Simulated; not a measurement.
**Monolayer NdI2: surface electronic structure**

Wanted: the bands by layer, the work function or ionisation potential, and valence spectra of monolayer NdI2. Spin–orbit coupling is left out of the bands unless a step names it.

Main program and level: unnamed code; DFT, LDA+U, plane-wave PAW, default files, scalar-relativistic.

In doubt: a part-filled 4f shell, where there is one, can sit in one of many states, so energies may not be the lowest and differences between runs may mislead; derivatives with an open 4f shell can jump between states, which bears on forces and vibrations.

## (1) Starting point

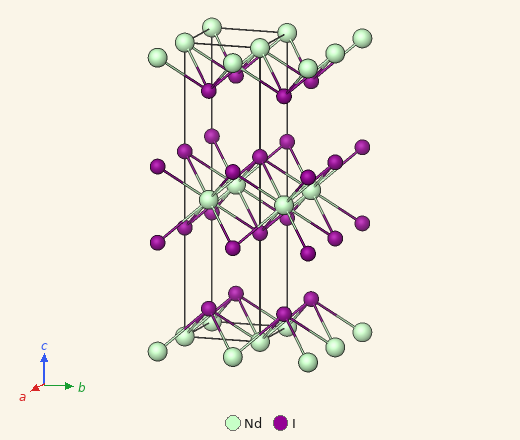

The starting structure, seen slightly off an axis (neodymium light green, iodine purple). 2×2×1 cells are drawn. This picture shows the conventional cell, with its axes. Some periodic images of atoms are drawn too.

## (2) The crystal that the slab is cut from

The crystal itself, as given and without relaxation, is the reference for what the surface changes.

Input file input.yaml:

```yaml
crystal:
  lattice:
    - [-1.942339976, 1.942339976, 7.286382463]
    - [1.942339976, -1.942339976, 7.286382463]
    - [1.942339976, 1.942339976, -7.286382463]
  atoms:
    - { symbol: Nd, position: [0.0, 0.0, 0.0], spin: 3.0 }
    - { symbol: I, position: [0.37042194, 0.37042194, 0.0] }
    - { symbol: I, position: [0.62957806, 0.62957806, 0.0] }
magnetization:
  spin_polarized: true
kpoints:
  mp_grid: { grid: [14, 14, 14] }
scf:
  occupations: { method: fermi_dirac, width: 0.05 }
  n_extra_bands: 12
hamiltonian:
  xc: lda
  pseudopotentials: { kind: paw }
  hubbard: [{ species: Nd, l: f, u_eff: 6 }]
output:
  forces: true
  stress: true
  efg: { contact_densities: true }
  dos:
    projected: true
    de: 0.05
    e_range: [-30, 12]
    nscf_kmesh: { grid: [20, 20, 20] }
```

Run with:

```bash
> dft run input.yaml --threads 4 --pin off --max-ram 12288MiB --backend cpu --events-out ev --progress --plain --runs-dir out
```

Numbers of over 12 decimals in the logs are rounded to 6 here.

Log:

```text
basis.fft_grid_basis auto: the FFT boxes are laid along the combinations [[1, 0, 1], [0, 1, 1], [0, 0, 1]] of the cell's own vectors, 3.885, 3.885 and 7.787 Å long. The dense box has 27×27×54 points. Along the cell's own vectors, as sized, it would have 54×54×54, 4.00 times as many. Of the 16 symmetry operations that the crystal satisfies within crystal.symmetry.tolerance (time reversal apart; of a slab, those that k [...]
Nd: projections on atomic orbitals take those of the free atom [Kr 4d10] 4f4 5s2 5p6 5d0 6s2, of charge +0.00 (hamiltonian.pseudopotentials.projection_atoms); the dataset's partial waves leave at most 1.1e-3 of an orbital's norm unspanned inside its sphere
I: projections on atomic orbitals take those of the free atom [Kr] 4d10 5s2 5p5, of charge +0.00 (hamiltonian.pseudopotentials.projection_atoms); the dataset's partial waves leave at most 9.4e-6 of an orbital's norm unspanned inside its sphere
scf.n_extra_bands = 12 over 24 filled bands (N_el = 48.0): the run solves 36 bands
I, Nd: output.efg is read without spin–orbit coupling, which moves field gradients at and beside such atoms by some per cent and up to a factor of two; PAW files take it under magnetization.noncollinear and magnetization.spin_orbit
Engine: dft, x86_64-unknown-linux-gnu
Pseudopotentials: kind: paw
Pseudopotential: Nd, paw, valence charge 14, recommended cutoff 420 eV (normal), Nd.paw
Pseudopotential: I, paw, valence charge 17, recommended cutoff 420 eV (normal), I.paw
Functional definition: SPW92
  exchange = slater_x
  correlation = pw_c
Crystal: 3 atoms, lattice volume = 109.957 Å³
Basis set: ecut = 420 eV, 2141 PW (Γ), FFT grids on a1+a3, a2+a3, a3
Bands: 37, of which v1, the nominal top of the filled ones, is band 24 counted from 1 (23 counted from 0)
Symmetry: 16 space group operations
Space group: I4/mmm (ITA 139), of the structure as read, at distance tolerance 4.8e-5 Å
Magnetic group: BNS 139.531 (UNI 1191), of the structure as read, at distance tolerance 4.8e-5 Å
k-points: 244 of 2744
Non-local potential: Nd, projectors of the file, l = 0: 3, l = 1: 2, l = 2: 2, l = 3: 3
Non-local potential: I, projectors of the file, l = 0: 2, l = 1: 2, l = 2: 2, l = 3: 2
PAW form: soft (Blöchl's): semilocal exchange-correlation on the pseudo side does not see the compensation charge
PAW frozen core: Nd, regenerated for the run's functional, and the local potential with it (the file was generated under x = pbe(κ = 0.804, μ = 0.219515), c = pbe(β = 0.066725))
PAW frozen core: I, regenerated for the run's functional, and the local potential with it (the file was generated under x = pbe(κ = 0.804, μ = 0.219515), c = pbe(β = 0.066725))
PAW one-centre angular grid: Nd, 590 points (default); XC on 64 Gauss nodes
PAW one-centre angular grid: I, 590 points (default); XC on 64 Gauss nodes
[...]
SCF iter   1: F=—  HF=-21858.821689 eV  |F-HF|=—  |Δ(HF+E_count)|=         —  Δρ=1.95e-2 (↑1.95e-2 ↓9.29e-5)  dr2=5.22e-2  dr2_m=9.59e-2  M=4.000 μB ∫|m|=4.123 μB  ethr=2.08e-6  ⟨swp⟩=10.0  Hψ=386285  notcnv=0  defer=2889
iteration 1: the SCF starts in the orbital order of the open f shells that the search before it chose, by its bands or by converging an SCF in each of two, with that order's moments; the next order that was found lies 472 meV higher
preconditioner: auto → Kerker (q_TF=auto, 2.376 Å⁻¹)  [metal: Δε(μ)=0.001 eV  Ē_g=11.806 eV  σ=0.050 eV  W_gap=0.01  n_scr=24 (ndim 8)  ℏωp=18.1 eV  f_vac=0.090  D(μ)=2.57/eV (n_scr^D=12)]
spin=Collinear: Kerker preconditioning applied to the charge; magnetization (m = ρ↑ − ρ↓) channel mixes plain (no charge-response kernel on spin).
SCF iter   2: F=—  HF=-21858.825616 eV  |F-HF|=—  |Δ(HF+E_count)|=   3.93e-3  Δρ=1.19e-3 (↑1.19e-3 ↓4.53e-4)  dr2=3.64e-3  dr2_m=2.58e-4  M=4.000 μB ∫|m|=4.128 μB  β_m=0.30  ethr=2.08e-6  ⟨swp⟩=4.3  Hψ=153872  notcnv=0
preconditioner: auto → Resta (q_TF=auto, 2.376 Å⁻¹)  ε∞=3.1  [insulator: Δε(μ)=0.146 eV  Ē_g=12.554 eV  σ=0.050 eV  W_gap=0.56  n_scr=24 (ndim 8)  ℏωp=18.1 eV  f_vac=0.093  D(μ)=0.06/eV (n_scr^D=0)  ε∞_Penn≈3.1]
spin=Collinear: Resta preconditioning applied to the charge; magnetization (m = ρ↑ − ρ↓) channel mixes plain (no charge-response kernel on spin).
SCF iter   3: F=—  HF=-21858.824268 eV  |F-HF|=—  |Δ(HF+E_count)|=   1.35e-3  Δρ=4.73e-4 (↑4.73e-4 ↓2.65e-4)  dr2=8.68e-4  dr2_m=4.10e-5  M=4.000 μB ∫|m|=4.128 μB  β_m=0.40  ethr=2.08e-6  ⟨swp⟩=2.6  Hψ=93556  notcnv=0  defer=115
SCF iter   4: F=—  HF=-21858.823970 eV  |F-HF|=—  |Δ(HF+E_count)|=         —  Δρ=9.82e-5 (↑6.57e-5 ↓9.82e-5)  dr2=2.46e-5  dr2_m=4.10e-6  M=4.000 μB ∫|m|=4.128 μB  β_m=0.40  ethr=1.81e-6  ⟨swp⟩=2.3  Hψ=92101  notcnv=0  defer=147
Mixer restart at iter 4: flushing history
SCF iter   5: F=—  HF=-21858.823969 eV  |F-HF|=—  |Δ(HF+E_count)|=   2.49e-7  Δρ=6.05e-5 (↑5.46e-5 ↓6.05e-5)  dr2=6.93e-6  dr2_m=2.29e-6  M=4.000 μB ∫|m|=4.128 μB  β_m=0.65  ethr=5.12e-8  ⟨swp⟩=1.8  Hψ=65097  notcnv=0  defer=146
SCF iter   6: F=—  HF=-21858.823979 eV  |F-HF|=—  |Δ(HF+E_count)|=   9.30e-6  Δρ=4.12e-5 (↑4.12e-5 ↓7.21e-6)  dr2=1.31e-6  dr2_m=4.79e-7  M=4.000 μB ∫|m|=4.128 μB  β_m=0.85  ethr=1.44e-8  ⟨swp⟩=2.4  Hψ=77835  notcnv=0  defer=146
SCF iter   7: F=—  HF=-21858.823981 eV  |F-HF|=—  |Δ(HF+E_count)|=   1.80e-6  Δρ=2.59e-5 (↑2.59e-5 ↓8.32e-6)  dr2=1.21e-6  dr2_m=1.60e-7  M=4.000 μB ∫|m|=4.128 μB  β_m=0.71  ethr=2.73e-9  ⟨swp⟩=2.4  Hψ=77103  notcnv=0  defer=142
SCF iter   8: F=—  HF=-21858.823980 eV  |F-HF|=—  |Δ(HF+E_count)|=   7.02e-7  Δρ=3.08e-6 (↑3.08e-6 ↓2.50e-6)  dr2=2.20e-8  dr2_m=2.52e-9  M=4.000 μB ∫|m|=4.128 μB  β_m=0.84  ethr=2.08e-10  ⟨swp⟩=6.2  Hψ=264169  notcnv=0
SCF iter   9: F=-21858.823980 eV  HF=-21858.823980 eV  |F-HF|=2.23e-8  |Δ(HF+E_count)|=   1.26e-8  Δρ=2.61e-6 (↑2.61e-6 ↓5.83e-7)  dr2=5.73e-9  dr2_m=1.57e-9  M=4.000 μB ∫|m|=4.128 μB  ethr=4.59e-11  ⟨swp⟩=2.4  Hψ=156599  notcnv=0
SCF 1 converged in 9 iterations: F = -21858.823980 eV  dr2 = 5.73e-9
[...]
NSCF: frozen V_eff on 2112 k-points
WARN: projection on atomic orbitals: k-points taken up at once cut from 4 to 1, because with 4 the step behind the band solve would hold 9.53 GiB, which leaves less of the 9.60 GiB that the run is held to free than the plan keeps spare. No result changes, only that step's time; the quickstart says how the count is chosen, under Runs that do not fit in memory. More memory leaves room for more at once. The budget is te [...]
```

Elapsed: 6.1 min, on 4 threads of Intel Xeon Platinum 8488C (Sapphire Rapids), shared host; peak memory 9.6 GiB.

The column dr2 measures how far the density is from self-consistency, as an energy; F and HF (Harris–Foulkes) agree once it is small.

The run was cut off at the time limit after its SCF cycle had converged; no result of it is taken.

## (3) Relaxing the atoms

System of this step: NdI2. The cell holds 3 atoms: 2 I and 1 Nd. Its edges and angles: a = 3.885 Å, b = 3.885 Å, c = 18.777 Å, α = 90.0°, β = 90.0°, γ = 90.0°. It derives from NdI2. How the cell was made: sheets cut from a layered crystal; 1 sheet. Regions: L1, 1 atom (1 I); L2, 1 atom (1 Nd); L3, 1 atom (1 I). Vacuum lies along c.

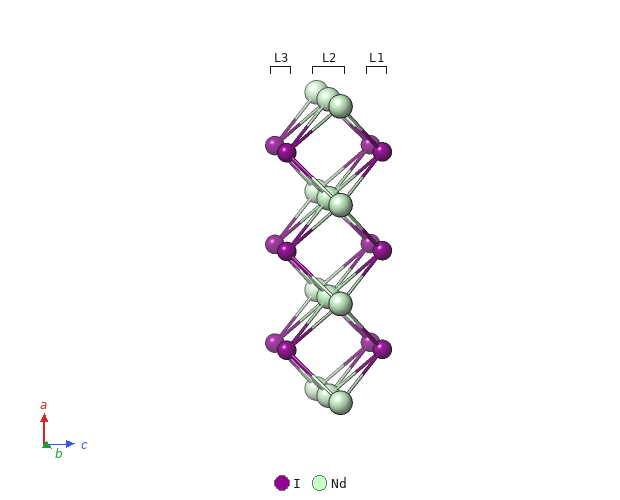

The cell of this step (iodine purple, neodymium light green). 2×1×1 cells are drawn. Some periodic images of atoms are drawn too.

Levels and vacuum steps follow bond lengths, so the atoms are relaxed first. A dispersion term is on. Its parameters are those fitted for PBE, a rough choice beside LDA, which binds strongly by itself.

Input file input.yaml:

```yaml
crystal:
  lattice:
    - [3.884679952, 0.0, 0.0]
    - [0.0, 3.884679952, 0.0]
    - [0.0, 0.0, 18.7766212159]
  atoms:
    - { symbol: I, position: [0.0, 0.0, 0.600567114] }
    - { symbol: Nd, position: [0.5, 0.5, 0.5], spin: 3.0 }
    - { symbol: I, position: [0.0, 0.0, 0.399432886] }
magnetization:
  spin_polarized: true
kpoints:
  mp_grid: { grid: [8, 8, 1] }
scf:
  occupations: { method: fermi_dirac, width: 0.05 }
  n_extra_bands: 8
hamiltonian:
  xc: lda
  pseudopotentials: { kind: paw }
  dispersion: d3bj
  hubbard: [{ species: Nd, l: f, u_eff: 6 }]
output:
  forces: true
  write_potential: true
  volumetric_format: []
relax:
  f_tol: 0.03
  max_steps: 45
```

Log:

```text
Warning: the engine holds no damping parameters fitted to this dispersion correction and functional, so the run takes those fitted to pbe (hamiltonian.dispersion, under Limitations)
[...]
Crystal: 3 atoms, lattice volume = 283.353 Å³
Basis set: ecut = 420 eV, 5607 PW (Γ)
Bands: 32, of which v1, the nominal top of the filled ones, is band 24 counted from 1 (23 counted from 0)
Symmetry: 16 space group operations
[...]
k-points: 15 of 64
[...]
Starting moments: Σ|m| = 3 μB on 1 of 3 sites
[...]
SCF iter   1: F=—  HF=-21854.932063 eV  |F-HF|=—  |Δ(HF+E_count)|=         —  Δρ=9.79e-2 (↑9.79e-2 ↓5.42e-2)  dr2=8.10e0  dr2_m=1.49e1  M=4.001 μB ∫|m|=4.622 μB  β_m=1.00  ethr=3.10e-3  ⟨swp⟩=9.0  Hψ=4751  notcnv=0
[...]
SCF iter   8: F=—  HF=-21859.038025 eV  |F-HF|=—  |Δ(HF+E_count)|=   1.66e-1  Δρ=4.63e-3 (↑4.63e-3 ↓8.41e-4)  dr2=7.05e-2  dr2_m=1.19e-2  M=3.998 μB ∫|m|=4.138 μB  β_m=0.30  ethr=2.24e-4  ⟨swp⟩=3.8  Hψ=1367  notcnv=0  defer=85
[...]
spin-set hold released at iteration 8 (site moments contracting): the magnetisation degrees of freedom join the quasi-Newton model from the next iteration; the mixer history was flushed
SCF iter   9: F=—  HF=-21859.108764 eV  |F-HF|=—  |Δ(HF+E_count)|=   7.07e-2  Δρ=9.57e-4 (↑9.57e-4 ↓3.77e-4)  dr2=3.86e-3  dr2_m=7.11e-4  M=3.984 μB ∫|m|=4.110 μB  β_m=0.39  ethr=1.47e-4  ⟨swp⟩=5.1  Hψ=1984  notcnv=0  defer=87
[...]
SCF iter  17: F=-21859.189922 eV  HF=-21859.189922 eV  |F-HF|=2.12e-9  |Δ(HF+E_count)|=   1.55e-9  Δρ=1.02e-6 (↑1.02e-6 ↓2.51e-7)  dr2=2.71e-9  dr2_m=7.00e-10  M=4.000 μB ∫|m|=4.133 μB  ethr=8.22e-11  ⟨swp⟩=7.3  Hψ=5834  notcnv=0
SCF 1 converged in 17 iterations: F = -21859.189922 eV  dr2 = 2.71e-9
[...]
relax step   1: F+E_penalty+E_count = -21859.18992196 eV  Δ(F+E_penalty+E_count) = +0.000e0 eV  max|allowed force component| = 1.330e-1 eV/Å  Δτ_max = 0.0000 Å  (17 SCF iters, dr2 threshold 2.25e-5 eV, accepted)
[...]
Starting moments: Σ|m| = 3 μB on 1 of 3 sites; this step starts from the density that it was given
[...]
iter 1 solved again at ethr=9.84e-6 eV; its pass at ethr=3.10e-3 eV (dr2=4.73e-3 eV) is discarded
[...]
SCF iter   6: F=-21859.192218 eV  HF=-21859.192217 eV  |F-HF|=9.93e-8  |Δ(HF+E_count)|=   5.48e-7  Δρ=3.10e-6 (↑3.10e-6 ↓2.42e-6)  dr2=8.26e-8  dr2_m=2.70e-9  M=3.999 μB ∫|m|=4.130 μB  ethr=2.30e-9  ⟨swp⟩=9.7  Hψ=7071  notcnv=0
SCF 2 converged in 6 iterations: F = -21859.192218 eV  dr2 = 8.26e-8
relax step   2: F+E_penalty+E_count = -21859.19221755 eV  Δ(F+E_penalty+E_count) = -2.296e-3 eV  max|allowed force component| = 8.144e-2 eV/Å  Δτ_max = 0.0415 Å  (6 SCF iters, dr2 threshold 1.11e-6 eV, accepted)
SCF iter   1: F=—  HF=-21859.193812 eV  |F-HF|=—  |Δ(HF+E_count)|=         —  Δρ=2.45e-4 (↑2.45e-4 ↓1.49e-4)  dr2=7.17e-4  dr2_m=2.31e-5  M=3.999 μB ∫|m|=4.131 μB  β_m=0.30  ethr=1.50e-5  ⟨swp⟩=3.9  Hψ=2278  notcnv=0  defer=63
[...]
SCF iter   6: F=-21859.193449 eV  HF=-21859.193449 eV  |F-HF|=7.20e-9  |Δ(HF+E_count)|=   1.10e-7  Δρ=7.08e-7 (↑7.08e-7 ↓6.33e-7)  dr2=8.90e-9  dr2_m=6.48e-11  M=3.999 μB ∫|m|=4.132 μB  ethr=2.08e-10  ⟨swp⟩=8.4  Hψ=6493  notcnv=0
SCF 3 converged in 6 iterations: F = -21859.193449 eV  dr2 = 8.90e-9
relax step   3: F+E_penalty+E_count = -21859.19344866 eV  Δ(F+E_penalty+E_count) = -1.231e-3 eV  max|allowed force component| = 1.389e-3 eV/Å  Δτ_max = 0.0155 Å  (6 SCF iters, accepted)
NSCF: frozen V_eff on 15 k-points
the band table was solved once a step of the walk had ended and its energy, with any forces and stress, was formed, with the checks that follow a solve (5436 applications of the Hamiltonian). They found nothing against the state; the energy, forces and stress were not computed again (output.eigenvalues in the input reference)
WARN: The output density's exchange-correlation potential varies sharply where the density is thin. Do not read a vacuum level from v_tot or v_xc, or from such a field of the output density. On a cell that repeats whose density bears no net charge and no dipole along the vacuum's axis use v_es (v_loc + v_h of the components); under efield.dipole_correction with no amplitude use v_es + v_field, which holds any externa [...]
SCF converged after 6 iterations
Magnetization: 3.9994 μB (25.9997 up, 22.0003 down)
Absolute magnetization: 4.1316 μB (∫|ρ↑−ρ↓|, with the PAW one-centre terms)
[...]
Per-site moments (μB) at R_I (Å): [(-0.023437, 1.368958), (3.852312, 1.368958), (-0.023437, 1.368958)]
Free energy (F): -21859.193449 eV
[...]
Internal energy: -21859.189828 eV  (E = F + TS)
E sigma→0 (E₀):  -21859.191639 eV
Entropy (-TS):   -0.003620 eV (-1.207 meV/atom)
Fermi energy:    0.544039 eV
[...]
--- Forces (eV/Å), atoms counted from 1 ---
  atom   1  I      0.00000000     0.00000000    -0.00138883
  atom   2  Nd     0.00000000    -0.00000000     0.00000000
  atom   3  I      0.00000000     0.00000000     0.00138883
  max |Σ_I F_I| component: 3.16e-30 eV/Å
--- Band table (eV; the first three rows and the last of 30) ---
  k-point 0 ↑: bands = [... 20 lower, -1.7664, -1.7664, -0.8979, -0.8979, 0.1520, 0.4406, 0.4406, 2.1272, ... 4 higher]
  k-point 1 ↑: bands = [... 20 lower, -1.7739, -1.6962, -0.9671, -0.9120, 0.0450, 0.4265, 0.7957, 2.3986, ... 4 higher]
  k-point 2 ↑: bands = [... 20 lower, -1.8014, -1.4569, -1.0125, -0.9444, 0.0028, 0.3921, 1.1382, 3.0569, ... 4 higher]
  k-point 14 ↓: bands = [... 20 lower, -3.3779, -1.2951, 2.1210, 4.4814, 4.5032, 4.5032, 5.2647, 5.6391, ... 4 higher]
Occupation matrices written to <dir>
--- The result so far, ahead of a search for a lower minimum behind the relaxation; the run's own can be another ---
--- Relaxed structure (3 steps of the walk, 3 accepted, 0 SCFs on fresh bases) ---
  F+E_penalty+E_count = -21859.19344866 eV   max|allowed force component| = 1.389e-3 eV/Å
  atoms:
    - { symbol: I, position: [0, 0, 0.599184] }
    - { symbol: Nd, position: [0.5, 0.5, 0.5] }
    - { symbol: I, position: [0, 0, 0.400816] }
--- Search for a lower minimum behind the relaxation: the rows below count on from the relaxation's ---
SCF iter   1: F=—  HF=-21854.961115 eV  |F-HF|=—  |Δ(HF+E_count)|=         —  Δρ=9.78e-2 (↑9.78e-2 ↓5.42e-2)  dr2=8.18e0  dr2_m=1.49e1  M=4.000 μB ∫|m|=4.626 μB  β_m=1.00  ethr=3.10e-3  ⟨swp⟩=9.2  Hψ=4769  notcnv=0
[...]
SCF iter  18: F=-21859.193449 eV  HF=-21859.193449 eV  |F-HF|=0.00e0  |Δ(HF+E_count)|=  6.18e-10  Δρ=1.35e-7 (↑1.35e-7 ↓4.86e-8)  dr2=3.78e-11  dr2_m=1.44e-11  M=3.999 μB ∫|m|=4.132 μB  ethr=8.65e-12  ⟨swp⟩=1.8  Hψ=2451  notcnv=0
SCF 1 converged in 18 iterations: F = -21859.193449 eV  dr2 = 3.78e-11
Symmetry: 8 space group operations
k-points: 25 of 64
[...]
SCF iter   4: F=-21859.193456 eV  HF=-21859.193456 eV  |F-HF|=4.43e-9  |Δ(HF+E_count)|=   4.14e-7  Δρ=9.36e-7 (↑9.36e-7 ↓3.71e-7)  dr2=5.81e-9  dr2_m=4.90e-10  M=3.999 μB ∫|m|=4.131 μB  ethr=2.08e-10  ⟨swp⟩=2.0  Hψ=4139  notcnv=0
WARN: a single-point calculation of the run's input, under the relaxation's own `scf.mixing.negative_modes` where the relaxation goes by `scf.lower_state_search: light` itself or types `scf.max_iter`, was made at the relaxed geometry, from the atoms, in 22 SCF iterations in all. It converged -0.0 meV from the relaxation's final energy, with moments (-0.02, 3.85, -0.02 Bohr magnetons, atom by atom), which does not cou [...]
SCF converged after 6 iterations
Magnetization: 3.9994 μB (25.9997 up, 22.0003 down)
Absolute magnetization: 4.1316 μB (∫|ρ↑−ρ↓|, with the PAW one-centre terms)
[...]
Per-site moments (μB) at R_I (Å): [(-0.023437, 1.368958), (3.852312, 1.368958), (-0.023437, 1.368958)]
Free energy (F): -21859.193449 eV
[...]
Internal energy: -21859.189828 eV  (E = F + TS)
E sigma→0 (E₀):  -21859.191639 eV
Entropy (-TS):   -0.003620 eV (-1.207 meV/atom)
Fermi energy:    0.544039 eV
[...]
--- Forces (eV/Å), atoms counted from 1 ---
  atom   1  I      0.00000000     0.00000000    -0.00138883
  atom   2  Nd     0.00000000    -0.00000000     0.00000000
  atom   3  I      0.00000000     0.00000000     0.00138883
  max |Σ_I F_I| component: 3.16e-30 eV/Å
--- Band table (eV; the first three rows and the last of 30) ---
  k-point 0 ↑: bands = [... 20 lower, -1.7664, -1.7664, -0.8979, -0.8979, 0.1520, 0.4406, 0.4406, 2.1272, ... 4 higher]
  k-point 1 ↑: bands = [... 20 lower, -1.7739, -1.6962, -0.9671, -0.9120, 0.0450, 0.4265, 0.7957, 2.3986, ... 4 higher]
  k-point 2 ↑: bands = [... 20 lower, -1.8014, -1.4569, -1.0125, -0.9444, 0.0028, 0.3921, 1.1382, 3.0569, ... 4 higher]
  k-point 14 ↓: bands = [... 20 lower, -3.3779, -1.2951, 2.1210, 4.4814, 4.5032, 4.5032, 5.2647, 5.6391, ... 4 higher]
--- Relaxed structure (3 steps of the walk, 3 accepted, 0 SCFs on fresh bases) ---
  F+E_penalty+E_count = -21859.19344866 eV   max|allowed force component| = 1.389e-3 eV/Å
  atoms:
    - { symbol: I, position: [0, 0, 0.599184] }
    - { symbol: Nd, position: [0.5, 0.5, 0.5] }
    - { symbol: I, position: [0, 0, 0.400816] }
```

Elapsed: 34 s, on 4 threads; peak memory 1.4 GiB.

The steps of the relaxation:

| step | energy less that of the first step (eV) | largest force component (eV/Å) |
| --- | --- | --- |
| 1 | 0.0000 | 0.1330 |
| 2 | -0.0023 | 0.0814 |
| 3 | -0.0035 | 0.0014 |
| 3 | -0.0035 | 0.0014 |

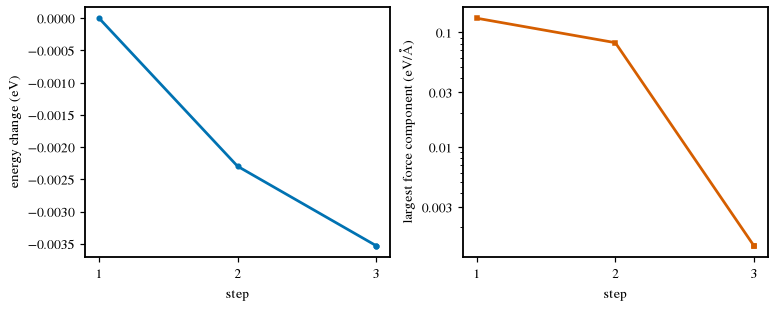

Energy and largest force along the relaxation.

The atoms that moved most (Å):

| atom | dx | dy | dz | length |
| --- | --- | --- | --- | --- |
| I3 | 0.000 | 0.000 | 0.026 | 0.026 |
| I1 | 0.000 | 0.000 | -0.026 | 0.026 |

The relaxed structure:

```cif
data_structure
_symmetry_space_group_name_H-M 'P 1'
_symmetry_Int_Tables_number 1
_cell_length_a 3.8847
_cell_length_b 3.8847
_cell_length_c 18.7766
_cell_angle_alpha 90.000
_cell_angle_beta 90.000
_cell_angle_gamma 90.000
_cell_volume 283.35
loop_
_atom_site_label
_atom_site_type_symbol
_atom_site_fract_x
_atom_site_fract_y
_atom_site_fract_z
_atom_site_occupancy
I1 I 0.00000 0.00000 0.59918 1
Nd2 Nd 0.50000 0.50000 0.50000 1
I3 I 0.00000 0.00000 0.40082 1
```

Numbers from this step:

| Quantity | Value |
| --- | --- |
| free energy | -21859.1934 eV |
| energy at zero smearing | -21859.1916 eV |
| smearing term TS | 0.003620 eV |
| Fermi energy | 0.5440 eV |
| magnetization | 3.999 μB |
| absolute magnetization | 4.132 μB |
| site moments | -0.02344, 3.852, -0.02344 μB |
| symmetry operations | 16 |
| work function, upper face | 4.663 eV |
| work function, lower face | 4.663 eV |

The relaxation ends 1.2 meV an atom lower, with a largest force component of 0.0014 eV/Å.

(Continued in part 2 of 4.)

[Logs are printed without paths, hosts, clocks, repeated set-up lines and the standing remarks that a program may print on its own settings, such as how far it seeks lower states.]

[Hosts, paths, dates, database ids (printed as entryN), source tags and the programs' standing remarks are cut or masked in the printed files.]

[Maps of the electrostatic potential energy from the program leave out the sawtooth potential of an applied field or a dipole correction, so their vacuum need not be flat; work functions include it.]
